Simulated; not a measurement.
## Field-gradient calculation, with input and output: Al₂₃CrN₂₄ (part 1 of 3)

System: Al₂₃CrN₂₄ (defect cell, 48 atoms in the cell).
Method: DFT, PBE, plane waves, PAW, spin-polarised.

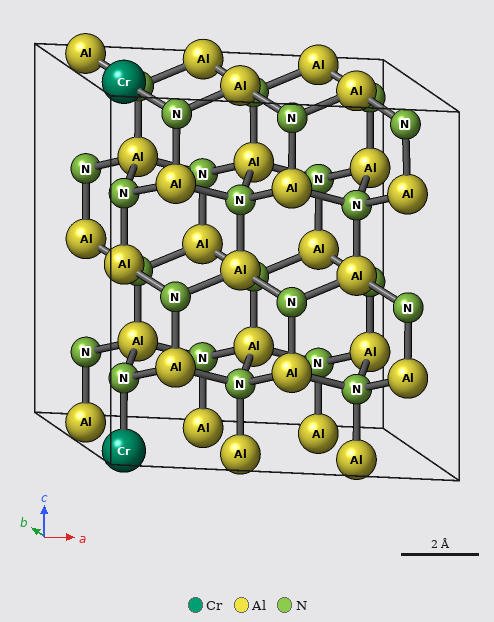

Fig. 1: The structure (ball-and-stick view of the cell of the calculation, seen slightly off an axis).

## The input
```yaml
crystal:
  lattice:
    - [9.339, 0.0, 0.0]
    - [-3.113, 5.391874164, 0.0]
    - [0.0, 0.0, 9.962]
  atoms:
    - { symbol: Cr, position: [0.1110342073, 0.3361893558, -0.0048226356], spin: 3.0 }
    - { symbol: Al, position: [0.1113074217, 0.3342542819, 0.5005325279] }
    - { symbol: Al, position: [0.1102180745, 0.8349363703, 0.0011738652] }
    - { symbol: Al, position: [0.1110983596, 0.8335391695, 0.4989693858] }
    - { symbol: Al, position: [0.4447212794, 0.3333593097, 0.0002048629] }
    - { symbol: Al, position: [0.444894043, 0.3337766017, 0.4995122262] }
    - { symbol: Al, position: [0.4477707622, 0.8373927708, 0.0004517298] }
    - { symbol: Al, position: [0.4451845178, 0.8339331397, 0.499576092] }
    - { symbol: Al, position: [0.7775199474, 0.3330393602, 0.0003541945] }
    - { symbol: Al, position: [0.7779528068, 0.3333034004, 0.4995663868] }
    - { symbol: Al, position: [0.7763145272, 0.8284585285, 0.0004641531] }
    - { symbol: Al, position: [0.777879988, 0.8326331855, 0.4993868636] }
    - { symbol: Al, position: [0.2224647981, 0.1676576388, 0.24957804] }
    - { symbol: Al, position: [0.2229486253, 0.1656482704, 0.7483317421] }
    - { symbol: Al, position: [0.2236108136, 0.6693806048, 0.2495061784] }
    - { symbol: Al, position: [0.2240587933, 0.6708414263, 0.749352192] }
    - { symbol: Al, position: [0.5561074599, 0.1676012016, 0.2500345998] }
    - { symbol: Al, position: [0.5561116483, 0.1671549047, 0.7501467035] }
    - { symbol: Al, position: [0.5554173071, 0.6664767139, 0.2499888669] }
    - { symbol: Al, position: [0.5557556514, 0.6662409038, 0.7500088408] }
    - { symbol: Al, position: [0.8882359265, 0.1653643804, 0.2494240617] }
    - { symbol: Al, position: [0.8869242153, 0.1638249118, 0.7489739499] }
    - { symbol: Al, position: [0.8891570672, 0.6665010011, 0.2501463678] }
    - { symbol: Al, position: [0.8891834965, 0.6659266088, 0.749576022] }
    - { symbol: "N", position: [0.1111829162, 0.3353973937, 0.1920359931] }
    - { symbol: "N", position: [0.1112497882, 0.3343817236, 0.6933068477] }
    - { symbol: "N", position: [0.1113352118, 0.8344792175, 0.1916153646] }
    - { symbol: "N", position: [0.1108293685, 0.8331841766, 0.6894459858] }
    - { symbol: "N", position: [0.4444511357, 0.3332766509, 0.1910848429] }
    - { symbol: "N", position: [0.4449014308, 0.3333041848, 0.6901476586] }
    - { symbol: "N", position: [0.4457261625, 0.8349565639, 0.1912737212] }
    - { symbol: "N", position: [0.4457127086, 0.8341239069, 0.6902428094] }
    - { symbol: "N", position: [0.7781752328, 0.3334780031, 0.1911115367] }
    - { symbol: "N", position: [0.7779542102, 0.3330853704, 0.6902218788] }
    - { symbol: "N", position: [0.7774406562, 0.8318604049, 0.1912569354] }
    - { symbol: "N", position: [0.7777093081, 0.8314718137, 0.6899663249] }
    - { symbol: "N", position: [0.222229464, 0.1677288208, 0.441007115] }
    - { symbol: "N", position: [0.2244848929, 0.162103234, 0.9386559251] }
    - { symbol: "N", position: [0.2226728482, 0.6670972415, 0.4409098576] }
    - { symbol: "N", position: [0.2293672822, 0.6840394408, 0.9398750139] }
    - { symbol: "N", position: [0.5558724479, 0.1671071812, 0.4406583358] }
    - { symbol: "N", position: [0.5575157113, 0.1699384505, 0.9408144492] }
    - { symbol: "N", position: [0.555770007, 0.6667943062, 0.4406206562] }
    - { symbol: "N", position: [0.5545250095, 0.6646406199, 0.9407894502] }
    - { symbol: "N", position: [0.8893760507, 0.1666416776, 0.4409681687] }
    - { symbol: "N", position: [0.8790477152, 0.1549206756, 0.9393171607] }
    - { symbol: "N", position: [0.8890313078, 0.6662962739, 0.4405825993] }
    - { symbol: "N", position: [0.8892690812, 0.6651079688, 0.940608783] }
magnetization:
  spin_polarized: true
kpoints:
  mp_grid: { grid: [3, 4, 2] }
scf:
  occupations: { method: tetrahedron_uncorrected }
hamiltonian:
  xc: pbe
  pseudopotentials: { kind: paw }
output:
  forces: true
  stress: true
  populations: true
  efg:
    quadrupole_moments_barn: { Cr: -0.15, Al: 0.1466, "N": 0.02044 }
    contact_densities: true
basis:
  ecutrho_ratio: 6
```

Launched with:
```bash
dft run input.yaml --threads 4 --pin off --max-ram 10240MiB --backend cpu --events-out ev --progress --plain --runs-dir out
```

## Log
```
band count auto-derived: 153 (N_el = 203.0; filled up to band 102; 151 by the electrons, moments and atoms)
Engine: dft, x86_64-unknown-linux-gnu
Pseudopotentials: kind: paw
Pseudopotential: Cr, paw, valence charge 14, recommended cutoff 420 eV (normal), Cr.paw
Pseudopotential: Al, paw, valence charge 3, recommended cutoff 420 eV (normal), Al.paw
Pseudopotential: N, paw, valence charge 5, recommended cutoff 420 eV (normal), N.paw
Functional definition: PBE
  parameter kappa = 0.804
  parameter beta = 0.06672455060314922
  exchange = pbe_x(kappa = kappa, mu = beta*pi^2/3)
  correlation = pbe_c(beta = beta)
Crystal: 48 atoms, lattice volume = 501.634 Å³
Basis set: ecut = 420 eV, 9817 PW (Γ), exchange–correlation on 160×108×180 points (8 copies of the dense FFT grid, shifted against one another)
Bands: 153, of which v1, the nominal top of the filled ones, is band 102 counted from 1 (101 counted from 0)
Symmetry: 1 space group operations
Space group: P1 (ITA 1), of the structure as read, at distance tolerance 7.9e-5 Å
Magnetic group: BNS 1.1 (UNI 1), of the structure as read, at distance tolerance 7.9e-5 Å
k-points: 14 of 24 (time reversal used)
Non-local potential: Cr, projectors of the file, l = 0: 3, l = 1: 2, l = 2: 3, l = 3: 1
Non-local potential: Al, projectors of the file, l = 0: 2, l = 1: 2, l = 2: 1
Non-local potential: N, projectors of the file, l = 0: 2, l = 1: 2, l = 2: 1
PAW form: soft (Blöchl's): semilocal exchange-correlation on the pseudo side does not see the compensation charge
PAW one-centre angular grid: Cr, 590 points (default); XC on 64 Gauss nodes
PAW one-centre angular grid: Al, 110 points (default); XC on 64 Gauss nodes
PAW one-centre angular grid: N, 110 points (default); XC on 64 Gauss nodes
Initial density: superposition of atomic densities (chi_scale 0.1, normalization cell, long waves kept (reshape's long-wave potential 0.37 eV rms))
Starting moments: Σ|m| = 3 μB on 1 of 48 sites
Initial wavefunctions: pseudopotential atomic-orbital guess
Functional: x = pbe(κ = 0.804, μ = 0.2195149727645171), c = pbe(β = 0.06672455060314922)
SCF iter   1: F=—  HF=-25051.476134 eV  |F-HF|=—  |Δ(HF+E_count)|=         —  Δρ=6.84e-2 (↑6.83e-2 ↓6.84e-2)  dr2=1.14e2  dr2_m=2.35e-1  M=3.000 μB ∫|m|=3.207 μB  β_m=0.30  ethr=3.10e-3  ⟨swp⟩=6.2  Hψ=17547  notcnv=0  defer=537
preconditioner: auto → Resta (q_TF=auto, 2.346 Å⁻¹)  ε∞=3.8  [insulator: Δε(μ)=0.037 eV  Ē_g=13.880 eV  n_scr=102 (ndim 8)  ℏωp=23.2 eV  f_vac=0.000  ε∞_Penn≈3.8]
spin=Collinear: Resta preconditioning applied to the charge; magnetization (m = ρ↑ − ρ↓) channel mixes plain (no charge-response kernel on spin).
SCF iter   2: F=—  HF=-25025.906983 eV  |F-HF|=—  |Δ(HF+E_count)|=    2.56e1  Δρ=3.36e-2 (↑3.30e-2 ↓3.36e-2)  dr2=2.79e1  dr2_m=1.33e-1  M=3.000 μB ∫|m|=3.239 μB  β_m=0.30  ethr=3.10e-3  ⟨swp⟩=2.4  Hψ=7830  notcnv=0  defer=1296
SCF iter   3: F=—  HF=-25018.872876 eV  |F-HF|=—  |Δ(HF+E_count)|=    7.03e0  Δρ=1.86e-2 (↑1.86e-2 ↓1.70e-2)  dr2=3.11e0  dr2_m=1.46e-1  M=3.000 μB ∫|m|=3.217 μB  β_m=0.30  ethr=3.10e-3  ⟨swp⟩=3.7  Hψ=7454  notcnv=0  defer=1292
SCF iter   4: F=—  HF=-25018.598797 eV  |F-HF|=—  |Δ(HF+E_count)|=   2.74e-1  Δρ=9.61e-3 (↑8.94e-3 ↓9.61e-3)  dr2=8.40e-1  dr2_m=4.78e-2  M=3.000 μB ∫|m|=3.247 μB  β_m=1.00  ethr=1.53e-3  ⟨swp⟩=2.2  Hψ=5140  notcnv=0  defer=1287
SCF iter   5: F=—  HF=-25018.641203 eV  |F-HF|=—  |Δ(HF+E_count)|=   4.24e-2  Δρ=1.91e-3 (↑1.91e-3 ↓1.48e-3)  dr2=3.58e-2  dr2_m=2.45e-3  M=3.000 μB ∫|m|=3.264 μB  β_m=0.30  ethr=4.14e-4  ⟨swp⟩=3.2  Hψ=5933  notcnv=0  defer=1287
SCF iter   6: F=—  HF=-25018.659272 eV  |F-HF|=—  |Δ(HF+E_count)|=   1.81e-2  Δρ=1.40e-3 (↑1.40e-3 ↓1.06e-3)  dr2=1.25e-2  dr2_m=1.94e-3  M=3.000 μB ∫|m|=3.259 μB  β_m=0.30  ethr=1.76e-5  ⟨swp⟩=2.6  Hψ=5483  notcnv=0  defer=1288
Mixer restart at iter 6: flushing history
spin-set hold released at iteration 6 (site moments contracting): the magnetisation degrees of freedom join the quasi-Newton model from the next iteration; the mixer history was flushed
SCF iter   7: F=—  HF=-25018.664349 eV  |F-HF|=—  |Δ(HF+E_count)|=   5.08e-3  Δρ=1.18e-3 (↑1.18e-3 ↓8.24e-4)  dr2=6.84e-3  dr2_m=1.66e-3  M=3.000 μB ∫|m|=3.256 μB  β_m=0.65  ethr=6.17e-6  ⟨swp⟩=2.7  Hψ=3199  notcnv=0  defer=1288
SCF iter   8: F=—  HF=-25018.676087 eV  |F-HF|=—  |Δ(HF+E_count)|=   1.17e-2  Δρ=7.96e-4 (↑7.96e-4 ↓1.41e-4)  dr2=3.42e-3  dr2_m=6.77e-4  M=3.000 μB ∫|m|=3.242 μB  β_m=0.73  ethr=3.37e-6  ⟨swp⟩=3.2  Hψ=6155  notcnv=0  defer=1288
SCF iter   9: F=—  HF=-25018.676941 eV  |F-HF|=—  |Δ(HF+E_count)|=   8.55e-4  Δρ=5.04e-4 (↑5.04e-4 ↓4.11e-4)  dr2=4.28e-3  dr2_m=1.10e-4  M=3.000 μB ∫|m|=3.242 μB  β_m=0.65  ethr=1.68e-6  ⟨swp⟩=3.0  Hψ=6103  notcnv=0  defer=1288
SCF iter  10: F=—  HF=-25018.676591 eV  |F-HF|=—  |Δ(HF+E_count)|=   3.50e-4  Δρ=1.70e-4 (↑1.70e-4 ↓7.85e-5)  dr2=1.36e-4  dr2_m=3.42e-5  M=3.000 μB ∫|m|=3.238 μB  β_m=0.66  ethr=1.68e-6  ⟨swp⟩=3.0  Hψ=6065  notcnv=0  defer=1288
SCF iter  11: F=—  HF=-25018.676625 eV  |F-HF|=—  |Δ(HF+E_count)|=   3.35e-5  Δρ=6.02e-5 (↑6.02e-5 ↓2.12e-5)  dr2=1.03e-5  dr2_m=4.92e-6  M=3.000 μB ∫|m|=3.237 μB  β_m=0.81  ethr=6.68e-8  ⟨swp⟩=3.1  Hψ=6139  notcnv=0  defer=1288
SCF iter  12: F=—  HF=-25018.676692 eV  |F-HF|=—  |Δ(HF+E_count)|=   6.71e-5  Δρ=1.69e-5 (↑1.69e-5 ↓1.08e-5)  dr2=2.65e-6  dr2_m=2.62e-7  M=3.000 μB ∫|m|=3.236 μB  β_m=0.81  ethr=5.07e-9  ⟨swp⟩=3.0  Hψ=6942  notcnv=0  defer=1288
SCF iter  13: F=—  HF=-25018.676692 eV  |F-HF|=—  |Δ(HF+E_count)|=   3.67e-7  Δρ=6.82e-6 (↑6.82e-6 ↓5.24e-6)  dr2=6.79e-7  dr2_m=2.59e-8  M=3.000 μB ∫|m|=3.236 μB  β_m=0.77  ethr=1.30e-9  ⟨swp⟩=3.1  Hψ=6002  notcnv=0  defer=1288
SCF iter  14: F=-25018.676692 eV  HF=-25018.676692 eV  |F-HF|=1.39e-8  |Δ(HF+E_count)|=   9.52e-9  Δρ=2.32e-6 (↑2.32e-6 ↓1.73e-6)  dr2=5.07e-8  dr2_m=5.75e-9  M=3.000 μB ∫|m|=3.236 μB  ethr=4.93e-11  ⟨swp⟩=10.5  Hψ=25484  notcnv=0
SCF 1 converged in 14 iterations: F = -25018.676692 eV  dr2 = 5.07e-8
  greatest PAW one-centre occupation: 1.000 electrons in one spin orbital (limit 2), on the Cr atom at site 0 (counted from 0), in its partial waves of l = 0
```

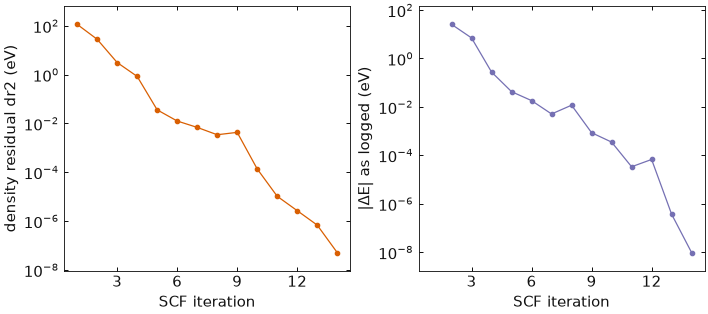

Fig. 2: Convergence of the self-consistent field: density residual dr2 and size of the energy change against the SCF iteration. The residual falls almost steadily, with no more than small rises.

```
SCF converged after 14 iterations
Magnetization: 3.0000 μB (103.0000 up, 100.0000 down)
Absolute magnetization: 3.2406 μB (∫|ρ↑−ρ↓|, with the PAW one-centre terms)
Spin contamination: 0.0386 ħ² per cell (⟨S²⟩ above its minimum at these occupations)
Per-site moments (μB) at R_I (Å): [(2.17646387020238, 0.8001583637528195), (-2.9054283949378662e-5, 0.7797847529975191), (0.005992496090497265, 0.7719482213659782), (0.00016797549691257752, 0.7787494293757767), (0.003455423751359014, 0.7762218196539837), (0.00010482047644724757, 0.7792139406705587), (0.002884638682413816, 0.7704582782981971), (8.887835171159915e-5, 0.7792956631032798), (0.002437225999955495, 0.7737037074566347), (5.058319499218012e-5, 0.779279129860238), (0.003535449815700909, 0.7687063527273899), (9.98313913191335e-5, 0.7792002521206152), (0.0020977689781161335, 0.778377083717536), (0.0019101106627758882, 0.7780520864156509), (0.002867291213711647, 0.7787098960082474), (0.0017667464502558428, 0.778394845178878), (0.0001414980470756678, 0.7782606879987933), (2.1686418897228457e-5, 0.7800080027050911), (0.00012459398665063307, 0.7790029725415247), (3.763971713199302e-5, 0.7801973039111316), (0.002575150973302277, 0.7788833723520941), (0.0017453786516696695, 0.7779808396129577), (9.598660735091407e-5, 0.7790393248123203), (0.00010688585238577846, 0.7794342081209804), (-0.005181065297110934, 0.7794772989976503), (-0.001514828698958768, 0.7813738621968082), (0.0016707557130720592, 0.778377083717536), (0.0010870558977336634, 0.7780520864156509), (0.0007824925330877466, 0.7786293114728853), (0.0006947184247771432, 0.7781344588972376), (0.0006837085205981135, 0.7782606879987933), (0.0007940116991528423, 0.778394845178878), (0.0005584506620301804, 0.7788833723520941), (-0.00027286693920380265, 0.7784325333301667), (0.0006960847418558017, 0.7790393248123203), (0.0009646584358771465, 0.7779808396129577), (-0.0004641444874536561, 0.7797960960990994), (-0.003133884440353386, 0.7719482213659782), (-0.00022417888182275846, 0.7797847529975191), (0.006343771190843689, 0.7704582782981971), (0.00014604690331756242, 0.7794180368060124), (0.003908757411761369, 0.7737037074566347), (0.0002102392232894674, 0.7792139406705587), (0.003723707875424626, 0.7762218196539837), (-0.0002935305983435157, 0.7798278053013423), (0.008985797471933276, 0.7687063527273899), (0.0002350088764556581, 0.7787494293757767), (0.0020285395951142966, 0.7780885081517568)]
Free energy (F): -25018.676692 eV
Harris-Foulkes:  -25018.676692 eV  (|F-HF|=1.39e-8)
Internal energy: -25018.676692 eV  (E = F + TS)
E sigma→0 (E₀):  -25018.676692 eV
Fermi energy:    9.941355 eV
--- Per-component energies (eV) ---
  E_band       = 102.357869
  E_kinetic    = 4143.169556
  E_local      = -7940.033533  (includes V_loc(G=0)·N_el)
  E_nonlocal   = 1403.692543
  E_hartree    = 3014.675181
  E_xc         = -2542.075169
  E_vxc        = -2737.672626  (∫ρ·V_xc dr)
  E_paw        = -15013.380323  (= ΣΔE_a)
  E_vpaw       = -796.148179  (= ΣTr[D̂ρ^β])
  E_aug_tail   = 0.000209  (compensation charges beyond the density's cutoff)
  E_ewald      = -8084.725157
  E_smearing   = -0.000000  (= −TS)
  E_closure    = -0.000000  (closes the sum)
  Σ components = -25018.676692   (vs F -25018.676692, Δ=0.00e0)
```

The run behind this (48 atoms in its input) took 1.9 min (wall time) on 4 threads of Intel Xeon Platinum 8259CL (Skylake/Cascade Lake), with a peak memory of 2.9 GiB. The host was shared, so the time is rough. The program was a development build.
